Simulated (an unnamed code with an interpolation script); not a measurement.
# What G₀W₀ does to the density of states of Al₂HgS₄

Al₂HgS₄ (space group I4̄, No. 82), with a = 5.488 Å and c = 10.260 Å. LDA levels and G₀W₀ quasiparticle levels, both computed with an electronic-structure code and interpolated to a dense mesh through Wannier functions; each level is drawn as a Gaussian (σ = 0.22 eV), and only the bands next to the gap are shown, the empty ones as far up as the interpolation can be trusted.

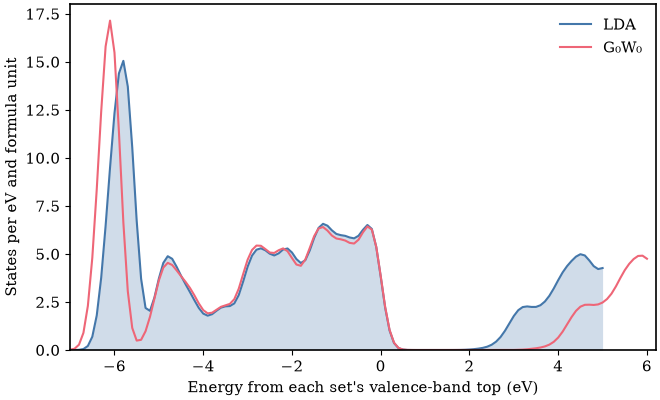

The quasiparticle correction widens the gap from 2.03 to 3.27 eV. Spin–orbit coupling is left out; with Hg it would split and shift some states. With larger bases and denser meshes the G₀W₀ gap would still shift a little. It also depends on the LDA levels that it starts from.

Measured cost of this study's runs, whether or not they are used above (LDA, Al2HgS4, 7 atoms, k-mesh 4×4×4, cutoff 420 eV), all on 1 × NVIDIA H100 80GB HBM3 (shared by up to 6 runs) with 2 threads of AMD EPYC 7R13 (Zen 3), shared host:

| run | empty bands | screening cutoff | frequencies | wall time |
| --- | --- | --- | --- | --- |
| SCF and Wannier overlaps | – | – | – | 2.9 min |
| G0W0 | 644 | 150 eV | contour deformation | 1.7 min |
